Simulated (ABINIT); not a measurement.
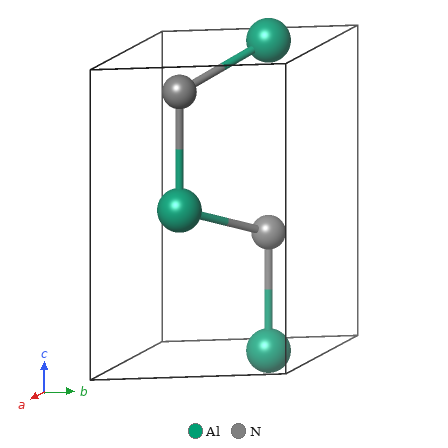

System: AlN, space group P6_3mc (No. 186). The picture shows the cell.

Input file:
```
# Datasets
ndtset 3

# Pseudopotentials
pp_dirpath "./"
pseudos "Al.upf, N.upf"

# Structure
acell 3.12849019 3.1284901875 5.01498407 Angstrom
rprim
     1.0000000000     0.0000000000     0.0000000000
    -0.4999999988     0.8660254045     0.0000000000
     0.0000000000     0.0000000000     1.0000000000
ntypat 2
znucl 13 7
natom 4
typat 1 1 2 2
chkprim 0
chksymtnons 0
tolsym 1.0e-6
xred
            2/3            1/3   0.4992274000
            1/3            2/3  -0.0007726000
            2/3            1/3   0.8807726000
            1/3            2/3   0.3807726000

# Plane-wave basis
ecut 42.0
ecutsm 0.5

# k points
ngkpt 8 8 4
nshiftk 1
shiftk 0.0 0.0 0.5

# Exchange and correlation
ixc 11

# Bands and occupations
nband 8
occopt 1

# SCF cycle
nstep 80
diemac 6.0

# Output
prteig 0
prtebands 0
prtwf 0
prtden 0
prtpot 0

# Dataset 1: ground state
kptopt1 1
tolvrs1 1.0e-15
prtwf1 1

# Dataset 2: derivatives of the wave functions by k
iscf2 -3
rfelfd2 2
rfdir2 1 1 1
getwfk2 1
kptopt2 2
nqpt2 1
qpt2 0.0 0.0 0.0
tolwfr2 1.0e-18
prtwf2 1

# Dataset 3: response at q = 0 to electric field, atomic displacements, strain
rfelfd3 3
rfphon3 1
rfstrs3 3
rfatpol3 1 4
rfdir3 1 1 1
getwfk3 1
getddk3 2
kptopt3 2
nqpt3 1
qpt3 0.0 0.0 0.0
tolvrs3 1.0e-8
```

Command:
```bash
mpirun --bind-to none -np 4 abinit run.abi > log 2>&1
mrgddb < mrgddb.in > mrgddb.log 2>&1
anaddb anaddb.abi > anaddb.log 2>&1
```

Calculation (ABINIT 10.8.3): Born effective charges by linear response at the zone centre, in units of the proton charge, Cartesian axes of the given cell; plane-wave DFT, no spin polarisation. Level: PBE.

| setting | value |
| --- | --- |
| k mesh | 8×8×4 |
| occupations | fixed |
| potentials | PseudoDojo NC SR PBE v0.4.1 standard |
| wave cutoff | 1143 eV |
| program settings | cutoff over hint 1 |

Describe the result: the mean Born effective charge of each atom. The cases: Al 1; Al 2; N 1; N 2.

All are equal in size, 2.56 e, and the charges add up to 0.00 e. Al 1, Al 2, N 1 and N 2 are equally anisotropic; for Al 1: its diagonal components run from 2.51 to 2.67 e. The Born charge xx, in e, is 2.506 for Al 1, 2.506 for Al 2, −2.506 for N 1 and −2.506 for N 2. The Born charge zz, in e, is 2.666 for Al 1, 2.666 for Al 2, −2.666 for N 1 and −2.666 for N 2.

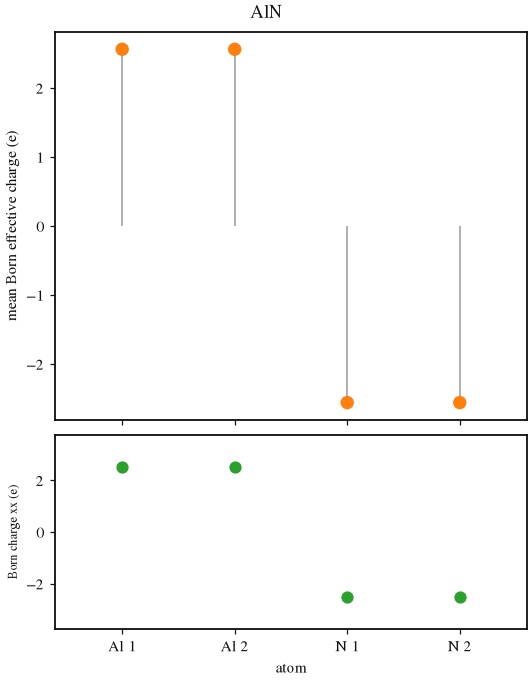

Caveats: shifted mesh, misses the zone centre.

Run time: the PBE elastic-constant run behind this (4 atoms in its input) needed 7.1 min of wall time on 4 MPI ranks of Intel Xeon Platinum 8259CL (Skylake/Cascade Lake). The host was shared, so the time is rough.
